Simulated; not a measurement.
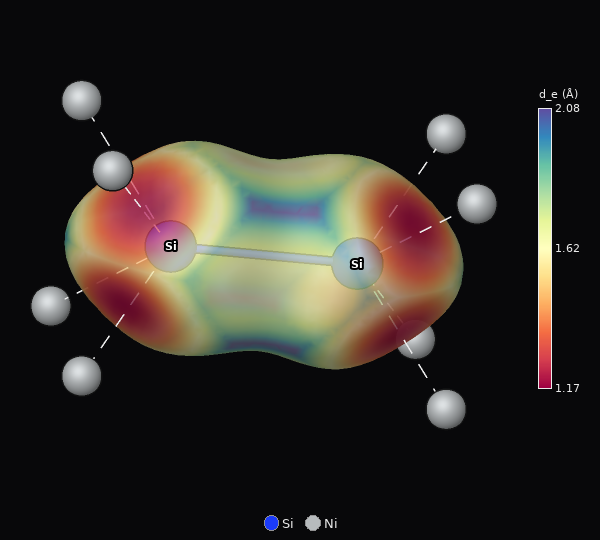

Hirshfeld surface computed for one Si2 unit (covalently bonded non-metal atoms) in TbSi$_{2}$Ni$_{2}$ in space group I4/mmm, coloured by d_e. Dashed lines lead to the closest neighbours outside.

The surface is where the fragment's share of the procrystal density (the sum of the densities of spherically averaged neutral Hartree-Fock atoms) equals one half. d_i and d_e are the distances from the surface to the nearest nucleus inside and outside. From Rb on the atoms have core potentials, so only their outer electrons count.

Source of the atomic positions: a calculation's input that goes back to an entry of the Crystallography Open Database (an earlier step may have relaxed or displaced it).

```cif
data_structure
_symmetry_space_group_name_H-M 'I4/mmm'
_symmetry_Int_Tables_number 139
_cell_length_a 3.9520
_cell_length_b 3.9520
_cell_length_c 9.5420
_cell_angle_alpha 90.000
_cell_angle_beta 90.000
_cell_angle_gamma 90.000
_cell_volume 149.03
loop_
_atom_site_label
_atom_site_type_symbol
_atom_site_symmetry_multiplicity
_atom_site_Wyckoff_symbol
_atom_site_fract_x
_atom_site_fract_y
_atom_site_fract_z
_atom_site_occupancy
Tb1 Tb 2 a 0.00000 0.00000 0.00000 1
Si1 Si 4 e 0.00000 0.00000 0.37200 1
Ni1 Ni 4 d 0.00000 0.50000 0.25000 1
```

**What is the shortest distance from the fragment to an atom outside it?**

Si–Ni, 2.29 Å.

**How is the surface shared among contacts (nearest atom inside ··· nearest atom outside)?**

Si···Ni 67 %, Si···Tb 33 %. The surface faces 12 neighbours with more than 2 % of its area each: 8 Ni + 4 Tb.

**Give the size and shape of the surface.**

It encloses about 21.6 Å³, has an area of about 41 Å² and a globularity of 0.92 (1 for a sphere).

Time and hardware: the run behind this (5 atoms in its input) lasted 1.9 s of wall time on 2 threads (processor not recorded). The program was a development build.
